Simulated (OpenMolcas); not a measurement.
Cr⁴⁺: multiconfigurational calculation

System: Cr⁴⁺, among 4 point charges of −1.6 e at 2.02 Å, square (D4h), whose field is part of the energies.
Method: state-averaged CASSCF, active space 2 electrons in the shell 3d, basis ANO-RCC-VDZP, DKH2 scalar Hamiltonian, spin-orbit coupling by RASSI with atomic mean-field integrals (OpenMolcas).

### Input
```
&GATEWAY
Coord
1

Cr 0.0 0.0 0.0
Basis=ANO-RCC-VDZP
Group=XYZ
NoMove
AngMom=0.0 0.0 0.0
AMFI
XField
2 Angstrom 0
2.020000 0.000000 0.000000 -1.600000
0.000000 2.020000 0.000000 -1.600000
&SEWARD
&RASSCF
FileOrb=start.orb
Symmetry=1
Spin=3
nActEl=2 0 0
Inactive=3 6
Ras2=5 0
CIRoot=10 10 1
SDav=10
CIMx=300
Iter=120 100
PrWF=0.3
OrbListing=Nothing
MaxOrb=0
>>> COPY $Project.JobIph JOB001
&RASSCF
FileOrb=start.orb
Symmetry=1
Spin=1
nActEl=2 0 0
Inactive=3 6
Ras2=5 0
CIRoot=15 15 1
SDav=15
CIMx=300
Iter=120 100
PrWF=0.3
OrbListing=Nothing
MaxOrb=0
>>> COPY $Project.JobIph JOB002
&RASSI
NrOfJobIphs=2 10 15
1 2 3 4 5 6 7 8 9 10
1 2 3 4 5 6 7 8 9 10 11 12 13 14 15
IphNames
JOB001
JOB002
EJob
SpinOrbit
DIPRint=1.0
SOCoupling=1000.0
Subsets=2
Property=9
'ANGMOM' 1 'ANGMOM' 2 'ANGMOM' 3 'MLTPL  1' 1 'MLTPL  1' 2 'MLTPL  1' 3
'AMFI' 1 'AMFI' 2 'AMFI' 3
SOProperty=3
'ANGMOM' 1 'ANGMOM' 2 'ANGMOM' 3
```

The file start.orb holds starting orbitals from an earlier step. A driver script formed the levels outside the program, from RASSI's spin-orbit matrix and the active-space energies, averaged over the components of each term or state.

### The program's output (extracts)
```
--- SEWARD ---
Basis set label: CR.ANO-RCC...5S4P2D1F.

      Electronic valence basis set:
      ------------------
      Associated Effective Charge  24.000000 au
      Associated Actual Charge     24.000000 au
      Nuclear Model: Point charge

      Shell  nPrim  nBasis  Cartesian Spherical Contaminant
         s      21       5        X
         p      15       4        X
         d      10       2                 X
         f       6       1                 X
                  Relativistic Douglas-Kroll-Hess integrals:
                    - DKH order of Hamiltonian: 2
                    - DKH order of Properties : 0
                  Atomic mean-field integrals
--- RASSCF ---
Wave function specifications:
      -----------------------------

      Number of closed shell electrons          18
      Number of electrons in active shells       2
      Max number of holes in RAS1 space          0
      Max nr of electrons in RAS3 space          0
      Number of inactive orbitals                9
      Number of active orbitals                  5
      Number of secondary orbitals              20
      Spin quantum number                      1.0
      State symmetry                             1
Orbital specifications:
      -----------------------

      Symmetry species                           1   2
                                                ag  au
      Frozen orbitals                            0   0
      Inactive orbitals                          3   6
      Active orbitals                            5   0
      RAS1 orbitals                              0   0
      RAS2 orbitals                              5   0
      RAS3 orbitals                              0   0
      Secondary orbitals                         7  13
      Deleted orbitals                           0   0
      Number of basis functions                 15  19
      Number of CSFs                            10
      Number of root(s) required                10
      Iter CI   SX   CI       RASSCF       Energy    max ROT     max BLB   max BLB  Level Ln srch  Step   QN
          iter iter root      energy       change     param      element    value   shift minimum  type update
 Nr of preliminary CI iterations:   1
      Total energies have been shifted. Add                -1000.00 au
        1   1    7    0   -52.22953150    0.00E+00   3.02E-01*   5  11 2 -6.08E-01*  0.00   0.00    SX    NO
        2   1    7    0   -52.66907306   -4.40E-01* -4.13E-02    6  12 2  1.84E-01*  0.00   0.00    SX    NO
        3   1    6    0   -52.68018438   -1.11E-02*  3.40E-02    5  11 2 -3.19E-02*  0.00   0.00    SX    NO
        4   1    6    0   -52.68138014   -1.20E-03* -2.92E-02    6  12 2  1.66E-02*  0.00   0.00    SX    NO
        5   1    6    0   -52.68160914   -2.29E-04*  1.45E-02    5  11 2 -7.44E-03*  0.00   0.62    QN   YES
        6   1    5    0   -52.68174282   -1.34E-04* -1.41E-03    5  11 2 -9.73E-04*  0.00   1.02    QN   YES
        7   1    5    0   -52.68174389   -1.07E-06* -6.23E-04    6  12 2  5.03E-04*  0.00   0.65    QN   YES
        8   1    4    0   -52.68174433   -4.39E-07* -4.13E-06    6  12 2  4.60E-06   0.00   1.00    QN   YES
        9   1    2    0   -52.68174433   -1.61E-11  -5.11E-07    6  12 2  4.48E-07   0.00   0.94    QN   YES
      Convergence after  9 iterations
       10   1    2    0   -52.68174433   -2.05E-12  -5.11E-07    6   9 1  1.01E-07   0.00   0.94    QN   YES
      Natural orbitals and occupation numbers for root  1
      sym 1:   0.073956   0.926044  -0.000000   0.926044   0.073956
      Natural orbitals and occupation numbers for root  2
      sym 1:   0.000000   0.888589   0.888589   0.111411   0.111411
      Natural orbitals and occupation numbers for root  3
      sym 1:   0.000000   0.111411   0.888589   0.888589   0.111411
::    RASSCF root number  1 Total energy:  -1052.72202340
::    RASSCF root number  2 Total energy:  -1052.71832858
::    RASSCF root number  3 Total energy:  -1052.71832858
::    RASSCF root number  4 Total energy:  -1052.71077208
::    RASSCF root number  5 Total energy:  -1052.70033409
::    RASSCF root number  6 Total energy:  -1052.69904433
::    RASSCF root number  7 Total energy:  -1052.69904433
::    RASSCF root number  8 Total energy:  -1052.63044463
::    RASSCF root number  9 Total energy:  -1052.63044463
::    RASSCF root number 10 Total energy:  -1052.58867866
--- RASSCF ---
Wave function specifications:
      -----------------------------

      Number of closed shell electrons          18
      Number of electrons in active shells       2
      Max number of holes in RAS1 space          0
      Max nr of electrons in RAS3 space          0
      Number of inactive orbitals                9
      Number of active orbitals                  5
      Number of secondary orbitals              20
      Spin quantum number                      0.0
      State symmetry                             1
Orbital specifications:
      -----------------------

      Symmetry species                           1   2
                                                ag  au
      Frozen orbitals                            0   0
      Inactive orbitals                          3   6
      Active orbitals                            5   0
      RAS1 orbitals                              0   0
      RAS2 orbitals                              5   0
      RAS3 orbitals                              0   0
      Secondary orbitals                         7  13
      Deleted orbitals                           0   0
      Number of basis functions                 15  19
      Number of CSFs                            15
      Number of root(s) required                15
      Iter CI   SX   CI       RASSCF       Energy    max ROT     max BLB   max BLB  Level Ln srch  Step   QN
          iter iter root      energy       change     param      element    value   shift minimum  type update
 Nr of preliminary CI iterations:   1
      Total energies have been shifted. Add                -1000.00 au
        1   1    6    0   -52.59684915    0.00E+00  -1.87E-02    4  11 1 -8.38E-03*  0.00   0.00    SX    NO
        2   1    6    0   -52.59738547   -5.36E-04* -8.35E-03    5  11 2 -8.87E-03*  0.00   0.00    SX    NO
        3   1    6    0   -52.59744541   -5.99E-05* -6.41E-03    5  11 2  3.61E-03*  0.00   0.00    SX    NO
        4   1    6    0   -52.59745851   -1.31E-05* -4.64E-03    5  11 2 -1.69E-03*  0.00   0.00    SX    NO
        5   1    5    0   -52.59746219   -3.68E-06* -1.99E-03    5  11 2  8.18E-04*  0.00   0.63    QN   YES
        6   1    5    0   -52.59746425   -2.06E-06* -1.13E-04    4  12 2  6.07E-05   0.00   0.99    QN   YES
        7   1    4    0   -52.59746426   -5.22E-09  -3.07E-05    4  12 2 -3.02E-05   0.00   0.69    QN   YES
      Convergence after  7 iterations
        8   1    4    0   -52.59746426   -1.38E-09  -3.07E-05    4   9 2  3.67E-08   0.00   0.69    QN   YES
      Natural orbitals and occupation numbers for root  1
      sym 1:   0.309471   0.690529   0.309471   0.690529   0.000000
      Natural orbitals and occupation numbers for root  2
      sym 1:   0.000000   0.789002   0.210998   0.789002   0.210998
      Natural orbitals and occupation numbers for root  3
      sym 1:   0.254712   0.000317   1.590651   0.000317   0.154004
::    RASSCF root number  1 Total energy:  -1052.64728903
::    RASSCF root number  2 Total energy:  -1052.64446058
::    RASSCF root number  3 Total energy:  -1052.64314311
::    RASSCF root number  4 Total energy:  -1052.64203065
::    RASSCF root number  5 Total energy:  -1052.64203065
::    RASSCF root number  6 Total energy:  -1052.61395682
::    RASSCF root number  7 Total energy:  -1052.61061110
::    RASSCF root number  8 Total energy:  -1052.61061110
::    RASSCF root number  9 Total energy:  -1052.60664506
::    RASSCF root number 10 Total energy:  -1052.59825306
::    RASSCF root number 11 Total energy:  -1052.58523766
::    RASSCF root number 12 Total energy:  -1052.58523766
::    RASSCF root number 13 Total energy:  -1052.55464840
::    RASSCF root number 14 Total energy:  -1052.55446757
::    RASSCF root number 15 Total energy:  -1052.42334139
--- RASSI ---
SPIN-FREE ENERGIES:
  (Shifted by EMIN (a.u.) =      -1052.7220233987)

 SF State       Relative EMIN(au)   Rel lowest level(eV)    D:o, cm**(-1)      L_eff

     1             0.0000000000        0.0000000000              0.0000         2.9
     2             0.0036948227        0.1005412471            810.9198         2.9
     3             0.0036948227        0.1005412471            810.9198         2.9
     4             0.0112513184        0.3061639717           2469.3790         3.0
     5             0.0216893062        0.5901960885           4760.2525         3.0
     6             0.0229790726        0.6252924213           5043.3235         3.0
     7             0.0229790726        0.6252924213           5043.3235         3.0
    11             0.0747343719        2.0336258603          16402.2987         2.2
    12             0.0775628174        2.1105917820          17023.0708         2.4
    13             0.0788802921        2.1464420951          17312.2230         2.7
    14             0.0799927461        2.1767135106          17556.3785         2.7
    15             0.0799927461        2.1767135106          17556.3785         2.7
     8             0.0915787731        2.4919853665          20099.2175         1.2
     9             0.0915787731        2.4919853665          20099.2175         1.2
    16             0.1080665752        2.9406413178          23717.8718         3.5
    17             0.1114123029        3.0316832074          24452.1741         3.6
    18             0.1114123029        3.0316832074          24452.1741         3.6
    19             0.1153783380        3.1396045210          25322.6182         3.9
    20             0.1237703353        3.3679623997          27164.4487         3.8
    10             0.1333447434        3.6284953171          29265.7884         1.1
    21             0.1367857416        3.7221296468          30021.0002         4.0
    22             0.1367857416        3.7221296468          30021.0002         4.0
    23             0.1673749937        4.5545056017          36734.5650         4.0
    24             0.1675558242        4.5594262490          36774.2527         4.0
    25             0.2986820042        8.1275513807          65553.1228         0.2
     Dipole printing threshold changed to   1.00000000E+00
Eigenvalues of complex Hamiltonian:
   -----------------------------------
  (Shifted by EMIN (a.u.) =      -1052.7220233987)

 SO State       Relative EMIN(au)   Rel lowest level(eV)    D:o, cm**(-1)     J-value

     1            -0.0015334753        0.0000000000              0.0000         2.2
     2            -0.0008069999        0.0197684027            159.4429         2.5
     3            -0.0008069999        0.0197684027            159.4429         2.5
     4             0.0029895010        0.1230764546            992.6786         2.9
     5             0.0038289694        0.1459195537           1176.9206         2.5
     6             0.0041172160        0.1537631425           1240.1834         3.3
     7             0.0041172160        0.1537631425           1240.1834         3.3
     8             0.0042444257        0.1572246952           1268.1027         2.8
     9             0.0044225303        0.1620711683           1307.1921         3.7
    10             0.0112520462        0.3479117640           2806.0976         2.8
    11             0.0112520462        0.3479117640           2806.0976         2.8
    12             0.0116240619        0.3580348274           2887.7456         3.0
    13             0.0194852350        0.5719482448           4613.0737         1.1
    14             0.0208170755        0.6081894714           4905.3789         1.8
    15             0.0211650377        0.6176580031           4981.7478         1.8
    16             0.0211650377        0.6176580031           4981.7478         1.8
    17             0.0229416544        0.6660022063           5371.6701         3.1
    18             0.0237710046        0.6885699759           5553.6914         2.6
    19             0.0237710046        0.6885699759           5553.6914         2.6
    20             0.0252128798        0.7278053991           5870.1464         1.6
    21             0.0252156221        0.7278800218           5870.7483         1.6
    22             0.0746754203        2.0737496940          16725.9193         1.3
    23             0.0774024377        2.1479556165          17324.4304         1.5
    24             0.0788451499        2.1872138171          17641.0691         2.7
    25             0.0798673024        2.2150280023          17865.4057         2.5
    26             0.0798673024        2.2150280023          17865.4057         2.5
    27             0.0907472847        2.5110874043          20253.2858         1.1
    28             0.0907975352        2.5124547879          20264.3145         1.1
    29             0.0916707233        2.5362154476          20455.9571         1.5
    30             0.0916707233        2.5362154476          20455.9571         1.5
    31             0.0925158577        2.5592127273          20641.4427         1.2
    32             0.0925756238        2.5608390447          20654.5598         1.2
    33             0.1080945091        2.9831294272          24060.5615         3.5
    34             0.1114661288        3.0748758733          24800.5465         3.4
    35             0.1114661288        3.0748758733          24800.5465         3.4
    36             0.1154281898        3.1826890449          25670.1183         3.4
    37             0.1238250695        3.4111797825          27513.0204         3.3
    38             0.1334037926        3.6718301169          29615.3071         1.4
    39             0.1334037926        3.6718301169          29615.3071         1.4
    40             0.1334241470        3.6723839859          29619.7744         1.7
    41             0.1368225754        3.7648599348          30365.6432         2.8
Weights of the five most important spin-orbit-free states for each spin-orbit state.

 SO State  Total energy (au)           Spin-free states, spin, and weights
 -------------------------------------------------------------------------------------------------------
    1        -0.001533       1 1.0  0.7477    2 1.0  0.1256    3 1.0  0.1256   13 0.0  0.0003    7 1.0  0.0003
    2        -0.000807       1 1.0  0.8434    3 1.0  0.1110    2 1.0  0.0424    4 1.0  0.0023    5 1.0  0.0005
    3        -0.000807       1 1.0  0.8434    2 1.0  0.1110    3 1.0  0.0424    4 1.0  0.0023    5 1.0  0.0005
    4         0.002990       3 1.0  0.4997    2 1.0  0.4997    6 1.0  0.0003    7 1.0  0.0003   23 0.0  0.0000
    5         0.003829       2 1.0  0.4666    3 1.0  0.4666    4 1.0  0.0640    7 1.0  0.0011    6 1.0  0.0011
    6         0.004117       3 1.0  0.8061    1 1.0  0.1552    4 1.0  0.0338    5 1.0  0.0046   17 0.0  0.0002
    7         0.004117       2 1.0  0.8061    1 1.0  0.1552    4 1.0  0.0338    5 1.0  0.0046   18 0.0  0.0002
    8         0.004244       3 1.0  0.4964    2 1.0  0.4964    5 1.0  0.0064    7 1.0  0.0002    6 1.0  0.0002
    9         0.004423       2 1.0  0.3737    3 1.0  0.3737    1 1.0  0.2519   13 0.0  0.0005    6 1.0  0.0001
   10         0.011252       4 1.0  0.9428    3 1.0  0.0191    2 1.0  0.0191    5 1.0  0.0154    7 1.0  0.0011
   11         0.011252       4 1.0  0.9428    2 1.0  0.0191    3 1.0  0.0191    5 1.0  0.0154    6 1.0  0.0011
   12         0.011624       4 1.0  0.9246    3 1.0  0.0330    2 1.0  0.0330    6 1.0  0.0046    7 1.0  0.0046
```

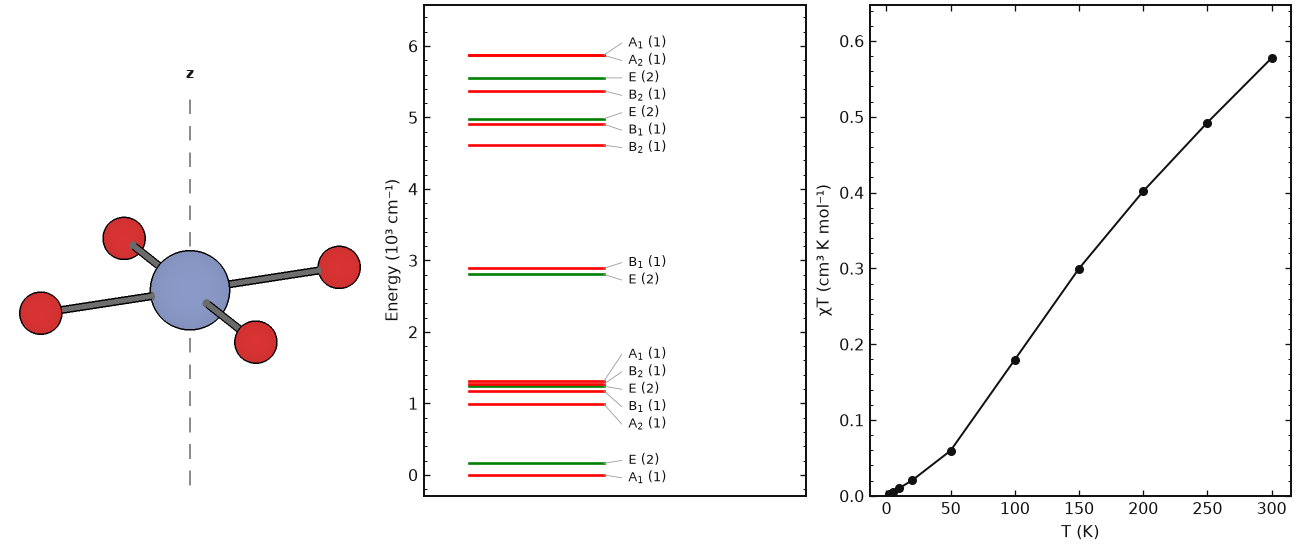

Fig. 1: Cr⁴⁺ (3d²) among 4 point charges of −1.6 e at 2.02 Å, arranged as: square (D4h), with its levels and susceptibility. Labels give the representation in O, Td, D4 or D3 as the site allows (double group for half-integer spin) where it could be assigned and, in brackets, the degeneracy; spin-free states, where drawn, share the zero of the spin-orbit levels. Powder susceptibility by Van Vleck's formula. The ground level is A₁, non-degenerate, 100 % from states of spin multiplicity 3. The next level lies at 159 cm⁻¹ (E). χT is close to 0 cm³ K mol⁻¹ at 2 K and 0.577 at 300 K, an effective moment of 2.15 μB.

### Summary

- outcome: converged
- energy of the lowest spin-free term: −1052.72202 hartree
- energy of the lowest spin-orbit level: −1052.72356 hartree
- largest spread among components of a term: 0.0 cm⁻¹
- hardware: 1 CPU thread, shared host
- wall time: 5.1 s

### Notes

Without dynamic correlation the splittings between terms come out too large, often by 20 to 50 %. To bear in mind: point charges lack covalency, field too small at true ligand charges.
